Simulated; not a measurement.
# Geometry relaxation of Y2B3 (part 1 of 2)

- system: Y2B3 (slab, 10 atoms in the cell)
- method: DFT PBE, scalar-relativistic, plane waves, PAW, no spin polarisation

The structure derives from an entry of the Crystallography Open Database. The input holds or restrains some coordinates. Forces given for the steps count only the free coordinates. It belongs to a series of runs on one base structure; here: clean surface, atoms relaxed.

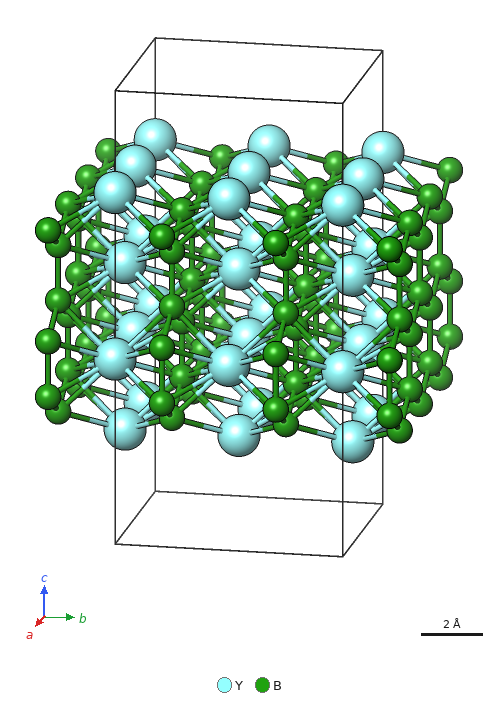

**Figure 1.** The input geometry (ball-and-stick view of the 2 × 2 repeat of the cell, with the vacuum cut short, seen slightly off an axis; bonded neighbours outside the cell are drawn too). An atom can appear more than once, as a periodic image.

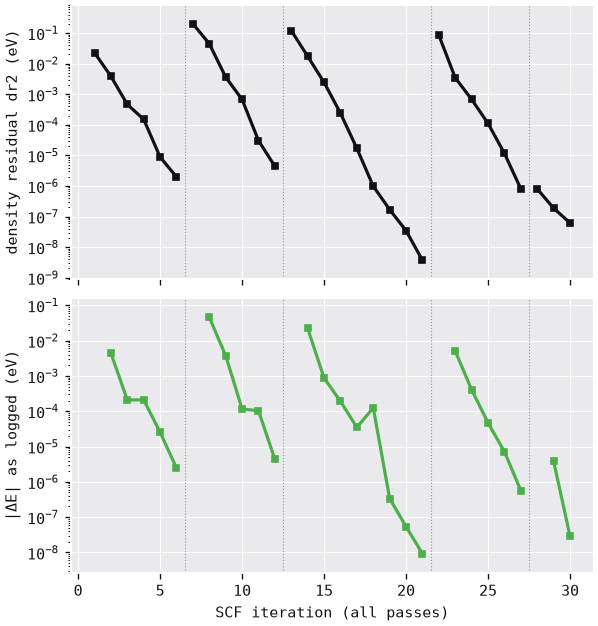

**Figure 2.** Convergence of the self-consistent field: density residual dr2 and size of the energy change against the SCF iteration. The dotted lines part the SCF passes of the relaxation: geometry steps, rejected trials and re-solves on a re-selected basis. The 5 passes take 3 to 9 iterations each, 30 in all.

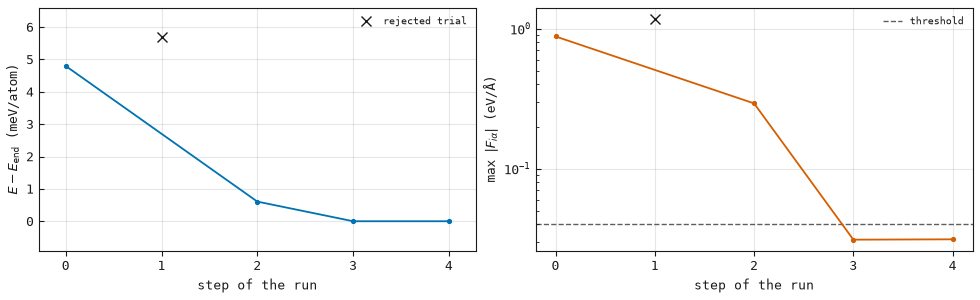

**Figure 3.** Progress of the restrained relaxation, step by step (the first geometry is step 0 here and step 1 in the log).

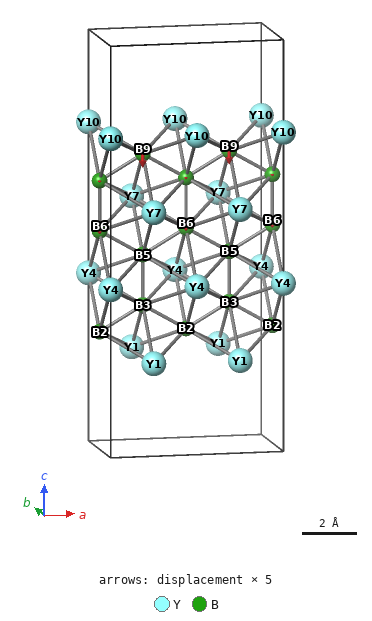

**Figure 4.** The starting structure with the displacements as red arrows, magnified 5 times (ball-and-stick view of the 2 × 1 repeat of the cell, with the vacuum cut short, seen slightly off an axis). The largest move is that of B9, 0.11 Å. By element the largest moves are B 0.11 Å, Y 0.01 Å. The cell stays as it was. Among the contacts that change: Y7–B9 2.709 → 2.632 Å, B8–B9 1.908 → 1.864 Å, B9–Y10 2.709 → 2.746 Å, Y4–B6 2.709 → 2.691 Å. Among the angles that change: B9–Y10–B9 138.8° → 134.8°. After 4 geometry steps the energy has fallen by 4.8 meV per atom. Largest force component: 0.88 eV/Å at the start, 0.031 eV/Å at the end. The line search rejected the trial step at point 1 (counted from 0) and went back. (Atoms are counted from 1 in the order of the input.)

These pictures come from the run below.

## The input
```yaml
crystal:
  lattice:
    - [3.30419951, 0.0, 0.0]
    - [0.0, 3.8465, 0.0]
    - [0.0, 0.0, 26.5845623905]
  atoms:
    - { symbol: "Y", position: [0.5, 0.0, 0.3385423415] }
    - { symbol: B, position: [0.0, 0.5, 0.3744218212] }
    - { symbol: B, position: [0.5, 0.5, 0.4103013008] }
    - { symbol: "Y", position: [0.0, 0.0, 0.4461807805] }
    - { symbol: B, position: [0.5, 0.5, 0.4820602602] }
    - { symbol: B, position: [0.0, 0.5, 0.5179397398] }
    - { symbol: "Y", position: [0.5, 0.0, 0.5538192195] }
    - { symbol: B, position: [0.0, 0.5, 0.5896986992] }
    - { symbol: B, position: [0.5, 0.5, 0.6255781788] }
    - { symbol: "Y", position: [0.0, 0.0, 0.6614576585] }
basis:
  ecutwfc: 420.0
  fft_grid_basis: typed
kpoints:
  mp_grid: { grid: [8, 7, 1] }
hamiltonian:
  xc: pbe
  pseudopotentials: { kind: paw }
scf:
  occupations: { method: gaussian, width: 0.1 }
output:
  forces: true
  eigenvalues: true
efield:
  axis: 3
  dipole_correction: true
  ramp_width: 0.04
relax:
  adjacent_minimum: "off"
  f_tol: 0.04
  max_steps: 40
  constraints: [{ sites: [0, 1, 2, 3, 4] }]
```

Launched with:
```bash
dft run input.yaml --threads 1 --pin off --max-ram 2211MiB --backend cpu --events-out ev --progress --plain --runs-dir out
```

## What the program printed
```
Engine: dft, aarch64-unknown-linux-gnu
Pseudopotentials: kind: paw
Pseudopotential: Y, paw, valence charge 11, recommended cutoff 420 eV (normal), Y.paw
Pseudopotential: B, paw, valence charge 3, recommended cutoff 420 eV (normal), B.paw
Functional definition: PBE
  parameter kappa = 0.804
  parameter beta = 0.06672455060314922
  exchange = pbe_x(kappa = kappa, mu = beta*pi^2/3)
  correlation = pbe_c(beta = beta)
Crystal: 10 atoms, lattice volume = 337.879 Å³
Basis set: ecut = 420 eV, 6627 PW (Γ), exchange–correlation on 48×54×360 points (8 copies of the dense FFT grid, shifted against one another)
Bands: 41, of which v1, the nominal top of the filled ones, is band 31 counted from 1 (30 counted from 0)
Symmetry: 4 space group operations
k-points: 20 of 56
Non-local potential: Y, projectors of the file, l = 0: 3, l = 1: 2, l = 2: 2, l = 3: 1
Non-local potential: B, projectors of the file, l = 0: 2, l = 1: 2, l = 2: 1
PAW form: soft (Blöchl's): semilocal exchange-correlation on the pseudo side does not see the compensation charge
PAW one-centre angular grid: Y, 590 points (default); XC on 64 Gauss nodes
PAW one-centre angular grid: B, 110 points (default); XC on 64 Gauss nodes
Initial density: superposition of atomic densities (neutral atoms: chi_scale 0, normalization atom), corrected by the library's trained network
Initial wavefunctions: pseudopotential atomic-orbital guess
Functional: x = pbe(κ = 0.804, μ = 0.2195149727645171), c = pbe(β = 0.06672455060314922)
SCF iter   1: F=—  HF=-16333.823442 eV  |F-HF|=—  |Δ(HF+E_count)|=         —  Δρ=2.07e-3  dr2=2.29e-2  ethr=1.77e-3  p=0.000 e·Å  D=4.52e-15 V/Å  ΔV_dip=-0.00 eV  dr2_dipole=8.04e-7  V_vac-E_F(+/−)=2.69/2.69 eV  ⟨swp⟩=15.3  Hψ=5029  notcnv=0  defer=3
efield: sawtooth ramp at fractional position 0.9800 (placed from the atoms, in the widest stretch of the axis that holds none; the zero of the levels goes with the place), width 0.0400; the density the first Hamiltonian is built on has a dipole p = 0.000 e·Å; the dipole correction subtracts the counter field D = 4.52e-15 V/Å, which shifts the + side's vacuum level by -0.00 eV against the − side's; the planar-averaged density in the ramp window peaks in size at 1.2e-5 e/Å³
preconditioner: auto → LDOS  [metal: Δε(μ)=0.036 eV  Ē_g=5.839 eV  σ=0.100 eV  W_gap=0.20  n_scr=52 (ndim 8)  ℏωp=11.1 eV  f_vac=0.513  D(μ)=5.31/eV (n_scr^D=20)  β→1.0]
SCF iter   2: F=—  HF=-16333.827844 eV  |F-HF|=—  |Δ(HF+E_count)|=   4.40e-3  Δρ=8.10e-4  dr2=3.87e-3  ethr=3.70e-5  p=0.000 e·Å  D=4.37e-6 V/Å  ΔV_dip=-0.00 eV  dr2_dipole=4.39e-7  V_vac-E_F(+/−)=2.73/2.73 eV  ⟨swp⟩=2.6  Hψ=1605  notcnv=0  defer=30
SCF iter   3: F=—  HF=-16333.828053 eV  |F-HF|=—  |Δ(HF+E_count)|=   2.09e-4  Δρ=2.73e-4  dr2=4.66e-4  ethr=6.25e-6  p=-0.000 e·Å  D=-2.67e-6 V/Å  ΔV_dip=0.00 eV  dr2_dipole=5.69e-8  V_vac-E_F(+/−)=2.71/2.71 eV  ⟨swp⟩=2.2  Hψ=1215  notcnv=0  defer=30
SCF iter   4: F=—  HF=-16333.828262 eV  |F-HF|=—  |Δ(HF+E_count)|=   2.09e-4  Δρ=1.00e-4  dr2=1.51e-4  ethr=7.51e-7  p=-0.000 e·Å  D=-2.91e-6 V/Å  ΔV_dip=0.00 eV  dr2_dipole=2.90e-10  V_vac-E_F(+/−)=2.70/2.70 eV  ⟨swp⟩=2.1  Hψ=1210  notcnv=0  defer=30
iter 5 did not close the SCF: its close was put off for the readings that it lacked (scf_convergence_deferred on its scf_iter line)
SCF iter   5: F=-16333.828286 eV  HF=-16333.828288 eV  |F-HF|=1.64e-6  |Δ(HF+E_count)|=   2.54e-5  Δρ=2.74e-5  dr2=8.84e-6  ethr=2.43e-7  p=-0.000 e·Å  D=-1.28e-6 V/Å  ΔV_dip=0.00 eV  dr2_dipole=1.33e-9  V_vac-E_F(+/−)=2.68/2.68 eV  ⟨swp⟩=2.2  Hψ=1058  notcnv=0  defer=30
SCF iter   6: F=-16333.828289 eV  HF=-16333.828290 eV  |F-HF|=1.40e-6  |Δ(HF+E_count)|=   2.46e-6  Δρ=1.15e-5  dr2=1.98e-6  ethr=1.43e-8  p=-0.000 e·Å  D=-3.03e-7 V/Å  ΔV_dip=0.00 eV  dr2_dipole=2.89e-10  V_vac-E_F(+/−)=2.68/2.68 eV  ⟨swp⟩=22.6  Hψ=4671  notcnv=0
SCF 1 converged in 6 iterations: F = -16333.828289 eV  dr2 = 1.98e-6
  greatest PAW one-centre occupation: 0.993 electrons in one spin orbital (limit 2), on the Y atom at site 6 (counted from 0), in its partial waves of l = 0
relax step   1: F+E_penalty+E_count = -16333.82828886 eV  Δ(F+E_penalty+E_count) = +0.000e0 eV  max|allowed force component| = 8.802e-1 eV/Å  Δτ_max = 0.0000 Å  (6 SCF iters, dr2 threshold 4.00e-5 eV, accepted)
Initial density: handed on by an earlier stage of this run
Initial wavefunctions: those handed on with the density
iter 1 solved again at ethr=3.22e-4 eV; its pass at ethr=3.10e-3 eV (dr2=2.00e-1 eV) is discarded
SCF iter   1: F=—  HF=-16333.869258 eV  |F-HF|=—  |Δ(HF+E_count)|=         —  Δρ=4.49e-3  dr2=2.02e-1  ethr=3.22e-4  p=-0.000 e·Å  D=-2.86e-7 V/Å  ΔV_dip=0.00 eV  dr2_dipole=1.42e-4  V_vac-E_F(+/−)=2.68/2.68 eV  ⟨swp⟩=1.3  Hψ=2734  notcnv=0  defer=72
efield: sawtooth ramp at fractional position 0.9800 (handed on by an earlier solve), width 0.0400; the density the first Hamiltonian is built on has a dipole p = -0.000 e·Å; the dipole correction subtracts the counter field D = -2.86e-7 V/Å, which shifts the + side's vacuum level by +0.00 eV against the − side's; the planar-averaged density in the ramp window peaks in size at 6.0e-7 e/Å³
preconditioner: auto → LDOS  [metal: Δε(μ)=0.030 eV  Ē_g=5.864 eV  σ=0.100 eV  W_gap=0.17  n_scr=52 (ndim 8)  ℏωp=11.1 eV  f_vac=0.517  D(μ)=5.07/eV (n_scr^D=14)  β→1.0]
SCF iter   2: F=—  HF=-16333.823274 eV  |F-HF|=—  |Δ(HF+E_count)|=   4.60e-2  Δρ=2.20e-3  dr2=4.50e-2  ethr=3.22e-4  p=-0.005 e·Å  D=-2.75e-3 V/Å  ΔV_dip=0.07 eV  dr2_dipole=1.01e-2  V_vac-E_F(+/−)=2.77/2.69 eV  ⟨swp⟩=2.1  Hψ=1175  notcnv=0  defer=72
SCF iter   3: F=—  HF=-16333.819542 eV  |F-HF|=—  |Δ(HF+E_count)|=   3.73e-3  Δρ=4.58e-4  dr2=3.63e-3  ethr=7.26e-5  p=-0.007 e·Å  D=-3.96e-3 V/Å  ΔV_dip=0.11 eV  dr2_dipole=1.27e-3  V_vac-E_F(+/−)=2.80/2.69 eV  ⟨swp⟩=2.0  Hψ=1192  notcnv=0  defer=72
SCF iter   4: F=—  HF=-16333.819426 eV  |F-HF|=—  |Δ(HF+E_count)|=   1.16e-4  Δρ=2.67e-4  dr2=6.75e-4  ethr=5.85e-6  p=-0.011 e·Å  D=-5.77e-3 V/Å  ΔV_dip=0.15 eV  dr2_dipole=1.63e-4  V_vac-E_F(+/−)=2.84/2.69 eV  ⟨swp⟩=2.1  Hψ=1201  notcnv=0  defer=72
SCF iter   5: F=—  HF=-16333.819322 eV  |F-HF|=—  |Δ(HF+E_count)|=   1.03e-4  Δρ=4.81e-5  dr2=3.05e-5  ethr=1.09e-6  p=-0.012 e·Å  D=-6.52e-3 V/Å  ΔV_dip=0.17 eV  dr2_dipole=1.85e-5  V_vac-E_F(+/−)=2.86/2.69 eV  ⟨swp⟩=2.0  Hψ=1157  notcnv=0  defer=72
SCF iter   6: F=-16333.819327 eV  HF=-16333.819327 eV  |F-HF|=3.08e-7  |Δ(HF+E_count)|=   4.35e-6  Δρ=1.99e-5  dr2=4.41e-6  ethr=4.92e-8  p=-0.013 e·Å  D=-6.99e-3 V/Å  ΔV_dip=0.19 eV  dr2_dipole=3.61e-8  V_vac-E_F(+/−)=2.87/2.69 eV  ⟨swp⟩=19.1  Hψ=4510  notcnv=0
SCF 2 converged in 6 iterations: F = -16333.819327 eV  dr2 = 4.41e-6
relax step   2: F+E_penalty+E_count = -16333.81932706 eV  Δ(F+E_penalty+E_count) = +8.962e-3 eV  max|allowed force component| = 1.181e0 eV/Å  Δτ_max = 0.1217 Å  (6 SCF iters, dr2 threshold 4.84e-5 eV, rejected (line search))
SCF iter   1: F=—  HF=-16333.893523 eV  |F-HF|=—  |Δ(HF+E_count)|=         —  Δρ=3.10e-3  dr2=1.21e-1  ethr=1.49e-3  p=-0.013 e·Å  D=-6.99e-3 V/Å  ΔV_dip=0.19 eV  dr2_dipole=5.85e-3  V_vac-E_F(+/−)=2.87/2.68 eV  ⟨swp⟩=3.5  Hψ=1631  notcnv=0  defer=68
efield: sawtooth ramp at fractional position 0.9800 (handed on by an earlier solve), width 0.0400; the density the first Hamiltonian is built on has a dipole p = -0.013 e·Å; the dipole correction subtracts the counter field D = -6.99e-3 V/Å, which shifts the + side's vacuum level by +0.19 eV against the − side's; the planar-averaged density in the ramp window peaks in size at 6.6e-7 e/Å³
preconditioner: auto → LDOS  [metal: Δε(μ)=0.016 eV  Ē_g=5.829 eV  σ=0.100 eV  W_gap=0.09  n_scr=52 (ndim 8)  ℏωp=11.1 eV  f_vac=0.515  D(μ)=5.44/eV (n_scr^D=24)  β→1.0]
SCF iter   2: F=—  HF=-16333.871405 eV  |F-HF|=—  |Δ(HF+E_count)|=   2.21e-2  Δρ=1.41e-3  dr2=1.74e-2  ethr=1.95e-4  p=-0.010 e·Å  D=-5.50e-3 V/Å  ΔV_dip=0.15 eV  dr2_dipole=3.91e-3  V_vac-E_F(+/−)=2.83/2.68 eV  ⟨swp⟩=2.1  Hψ=1328  notcnv=0  defer=66
SCF iter   3: F=—  HF=-16333.870534 eV  |F-HF|=—  |Δ(HF+E_count)|=   8.71e-4  Δρ=3.73e-4  dr2=2.44e-3  ethr=2.81e-5  p=-0.008 e·Å  D=-4.47e-3 V/Å  ΔV_dip=0.12 eV  dr2_dipole=4.96e-4  V_vac-E_F(+/−)=2.80/2.68 eV  ⟨swp⟩=2.0  Hψ=1151  notcnv=0  defer=66
SCF iter   4: F=—  HF=-16333.870344 eV  |F-HF|=—  |Δ(HF+E_count)|=   1.90e-4  Δρ=1.64e-4  dr2=2.40e-4  ethr=3.93e-6  p=-0.007 e·Å  D=-3.71e-3 V/Å  ΔV_dip=0.10 eV  dr2_dipole=8.82e-5  V_vac-E_F(+/−)=2.78/2.68 eV  ⟨swp⟩=2.0  Hψ=1151  notcnv=0  defer=66
SCF iter   5: F=—  HF=-16333.870309 eV  |F-HF|=—  |Δ(HF+E_count)|=   3.49e-5  Δρ=3.04e-5  dr2=1.69e-5  ethr=3.86e-7  p=-0.006 e·Å  D=-3.30e-3 V/Å  ΔV_dip=0.09 eV  dr2_dipole=1.20e-5  V_vac-E_F(+/−)=2.77/2.68 eV  ⟨swp⟩=2.0  Hψ=1129  notcnv=0  defer=66
SCF iter   6: F=—  HF=-16333.870184 eV  |F-HF|=—  |Δ(HF+E_count)|=   1.25e-4  Δρ=1.04e-5  dr2=9.82e-7  ethr=2.73e-8  p=-0.006 e·Å  D=-3.00e-3 V/Å  ΔV_dip=0.08 eV  dr2_dipole=1.33e-7  V_vac-E_F(+/−)=2.76/2.68 eV  ⟨swp⟩=2.6  Hψ=1303  notcnv=0  defer=66
SCF iter   7: F=—  HF=-16333.870184 eV  |F-HF|=—  |Δ(HF+E_count)|=   3.36e-7  Δρ=4.29e-6  dr2=1.68e-7  ethr=1.61e-10  p=-0.005 e·Å  D=-2.89e-3 V/Å  ΔV_dip=0.08 eV  dr2_dipole=7.49e-9  V_vac-E_F(+/−)=2.76/2.69 eV  ⟨swp⟩=18.9  Hψ=4955  notcnv=0
iter 8 did not close the SCF: its close was put off until two iterations running show no level that it waits for move by more than its bar (scf_convergence_deferred on its scf_iter line)
SCF iter   8: F=-16333.870184 eV  HF=-16333.870185 eV  |F-HF|=1.87e-8  |Δ(HF+E_count)|=   5.39e-8  Δρ=1.61e-6  dr2=3.45e-8  ethr=1.61e-10  p=-0.005 e·Å  D=-2.85e-3 V/Å  ΔV_dip=0.08 eV  dr2_dipole=6.27e-9  V_vac-E_F(+/−)=2.76/2.69 eV  ⟨swp⟩=8.2  Hψ=3130  notcnv=0
SCF iter   9: F=-16333.870185 eV  HF=-16333.870185 eV  |F-HF|=1.66e-9  |Δ(HF+E_count)|=   9.18e-9  Δρ=7.08e-7  dr2=3.70e-9  ethr=5.57e-11  p=-0.005 e·Å  D=-2.83e-3 V/Å  ΔV_dip=0.08 eV  dr2_dipole=1.59e-11  V_vac-E_F(+/−)=2.76/2.69 eV  ⟨swp⟩=4.3  Hψ=2803  notcnv=0
SCF 3 converged in 9 iterations: F = -16333.870185 eV  dr2 = 3.70e-9
  greatest PAW one-centre occupation: 0.993 electrons in one spin orbital (limit 2), on the Y atom at site 3 (counted from 0), in its partial waves of l = 0
```

Time and hardware: the PBE relaxation behind this (10 atoms in its input) needed 3 min of wall time on one thread of Arm Neoverse V1, with a peak memory of 0.56 GiB. The host was shared, so the time is rough. The program was a development build.
